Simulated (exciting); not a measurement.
Consider NaClO4, space group I-42m.

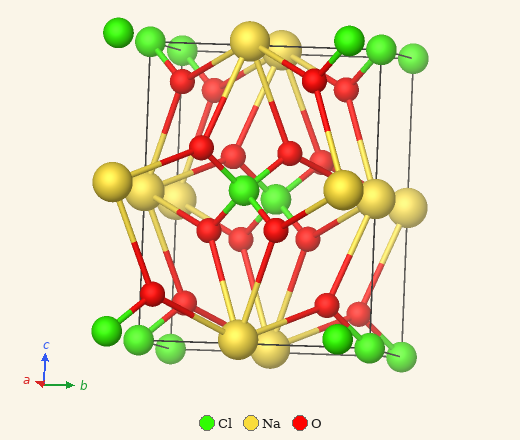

The structure (chlorine green, sodium yellow, oxygen red). Bonds to atoms that aren't drawn are left out. 2×1×1 conventional cells are drawn. Some periodic images of atoms are drawn too.

```xyz
6
Lattice="-2.4627 2.4627 3.1530 2.4627 -2.4627 3.1530 2.4627 2.4627 -3.1530" Properties=species:S:1:pos:R:3 pbc="T T T"
Cl    0.0000    0.0000    0.0000
Na    0.0000    0.0000    3.1530
O     1.6337    1.6337    2.3091
O     1.6337   -1.6337    3.9969
O    -1.6337    1.6337    3.9969
O     0.8291    0.8291   -0.8439
```

Absorber: atom 1, with 4 O at 1.44 Å (tetrahedral, site symmetry -42m). Method: exciting, all-electron LAPW+lo, LDA, exchange and screened direct term (singlet BSE), 3×3×4 shifted k points, 27 conduction bands, |G+q| up to 3 bohr⁻¹ (2.5 in the exchange term), full RPA screening with nempty = 54, Lorentzian half width 0.45 eV.

What does the Cl L₂,₃ spectrum look like, and is there a bound core exciton?

Bound core exciton? Yes on this mesh: the first bright state (over 5 % of the brightest) lies at -4.36 eV from the Kohn–Sham onset and at -4.56 eV from the lowest bare transition of its own mesh; weaker or dark states reach down to -4.41 eV. Maxima (height): -4.3 eV (0.81), -2.6 eV (0.42), 4.3 eV (1.00), 5.9 eV (0.62) and 13.7 eV (0.28).

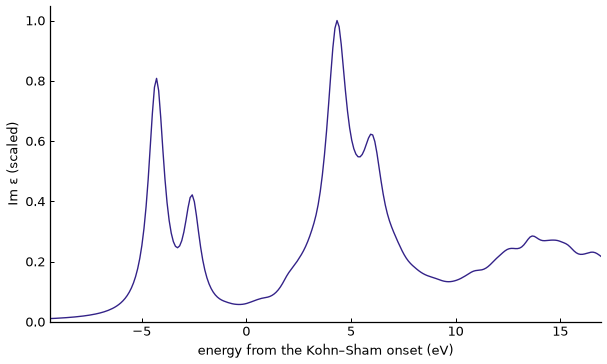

Energy from the Kohn–Sham onset, core level to the lowest empty state found on the meshes used; Im ε in relative units.

With 36 k points the binding energies are rough, and fine structure above the first lines is partly noise of the mesh. The kernel cutoff is low for a compact core orbital, so the effect of exchange is a lower bound. The zero comes from the unshifted 4×4×4 ground-state mesh; it is exact only where the band minimum lies on that mesh. The conduction states carry no spin here, so the exchange coupling to the spinor core hole is only partly held. The Kohn–Sham onset, 196 eV, is no photon energy: the scale needs a rigid shift. No quasiparticle correction widens the gap or stretches the bands. Vibrations and energy-dependent lifetimes are left out. The structure is a Materials Project entry, computed there, and may be a hypothetical form.

Wall times in the study that this comes from, which may hold more runs than are used here (exciting, LDA, LAPW, NaClO4, 6 atoms), on shared hosts:

| run | k-mesh | empty bands | hardware | runs | wall time |
| --- | --- | --- | --- | --- | --- |
| SCF | 4×4×4 | – | 4 MPI ranks of Intel Xeon at 2.70GHz | 2 | 3.1 to 3.2 min each |
| core-level BSE | 3×3×4 | 27 | 4 MPI ranks of Intel Xeon at 2.70GHz | 1 | 32 min |
| independent-particle core spectrum, from stored matrix elements | 3×3×4 | 27 | 4 threads of Intel Xeon at 2.70GHz | 1 | 3 s |
| core-level BSE without the direct term, from stored matrix elements | 3×3×4 | 27 | 4 threads of Intel Xeon at 2.70GHz | 1 | 2.7 min |
| core-level BSE (altered settings) | 3×3×4 | 27 | 4 MPI ranks of Intel Xeon at 2.70GHz | 1 | 16 min |
| SCF (altered settings) | 4×4×4 | – | 4 MPI ranks of Intel Xeon at 2.70GHz | 1 | 3 min |
| core-level BSE (altered settings) | 2×2×3 | 27 | 4 MPI ranks of Intel Xeon at 2.70GHz | 1 | 7.3 min |

Each time is that of one step. Some steps read the files of earlier runs, which need not all be listed here.

[Banner, clock and machine lines of the logs are left out without a mark of their own.]

[Logs are printed without paths, hosts, clocks, repeated set-up lines and the standing remarks that a program may print on its own settings, such as how far it seeks lower states.]

[Hosts, paths, dates, database ids (printed as entryN), source tags and the programs' standing remarks are cut or masked in the printed files.]
